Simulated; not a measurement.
System: Sb.

Input

```
crystal:
  lattice:
    - [3.122402, 0.0, 0.0]
    - [0.0, 4.347518, 0.0]
    - [-0.038915, 0.0, 4.405852]
  atoms:
    - { symbol: Sb, position: [0.011389, 0.25, 0.241166] }
    - { symbol: Sb, position: [0.988611, 0.75, 0.758834] }
hamiltonian:
  xc:
    exchange: hjs_pbesol
    correlation: pbesol
    exx: { coeff: 0.25, omega: 0.207 }
  pseudopotentials: { kind: paw }
kpoints:
  mp_grid: { grid: [5, 3, 3] }
  band_path:
    path:
      - [[0.0, 0.0, 0.0], [0.0, 0.0, 0.5], [-0.496909211, 0.0, 0.5061930597], [-0.5, 0.0, 0.5], [-0.5, 0.5, 0.5], [-0.503090789, 0.5, 0.4938069403], [-0.5, 0.5, 0.0], [-0.5, 0.0, 0.0], [-0.503090789, 0.0, 0.4938069403]]
      - [[-0.496909211, 0.5, 0.5061930597], [0.0, 0.5, 0.5], [0.0, 0.5, 0.0]]
      - [[0.0, 0.0, 0.5], [0.0, 0.5, 0.5]]
    npoints: 4
scf:
  occupations: { method: fermi_dirac, width: 0.05 }
  n_extra_bands: 6
output:
  forces: true
  stress: true
  eigenvalues: true
  fatbands: false
  write_density: true
  write_potential: true
  elf: true
  volumetric_format: npy
```

Below, planes, directions and counts refer to the conventional cell (a = 3.12 Å, b = 4.35 Å, c = 4.41 Å, α = 90.00°, β = 90.51°, γ = 90.00°).

Space group P2₁/m; a structure from a database of computed crystals, not necessarily the ambient phase; computed pressure about −2 GPa in this cell.

Theory: Kohn-Sham DFT of a periodic cell, HSEsol, built-in PAW.

Q: What can the converged valence pseudo-density and electron localisation function tell about the bonding?

A: Sb–Sb (3.04 Å): ρ is about 0.28 e/Å³ halfway; the ELF peaks at about 0.60 between the atoms.
Sb–Sb (3.12 Å): ρ is about 0.25 e/Å³ halfway; the ELF is about 0.55 at the midpoint.

Q: Metal or insulator at this level of theory?

A: It is metallic or semimetallic at this level of theory: no gap opens.

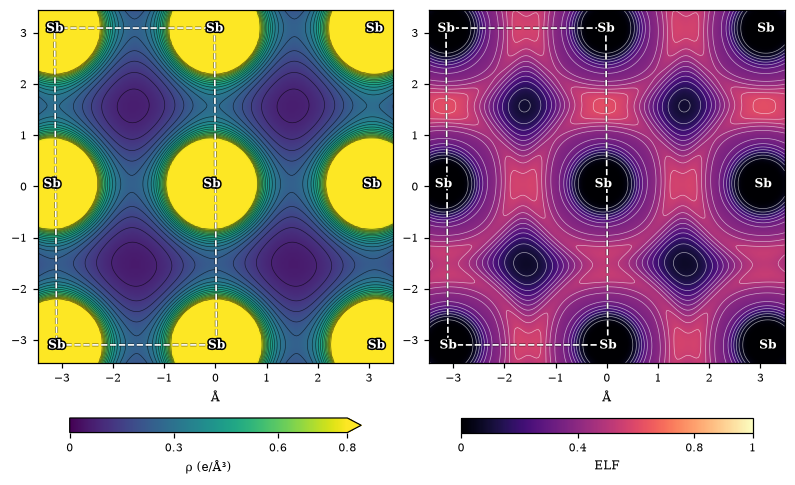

Computed valence pseudo-density and electron localisation function on the (011̄) plane of the conventional cell, in this order. 

The density is the valence pseudo-density of a PAW calculation; it isn't the true density close to the nuclei.

A run of the HSEsol band structure behind this (2 atoms in its input) took 3.4 min of wall time on 2 threads of Intel Xeon Platinum 8259CL (Skylake/Cascade Lake), with a peak memory of 0.81 GiB. The command was `dft run input.yaml --threads 2 --pin off --max-ram 5632MiB --backend cpu --events-out ev --progress --plain --runs-dir out`. The host was shared, so the time is rough. The program was a development build.
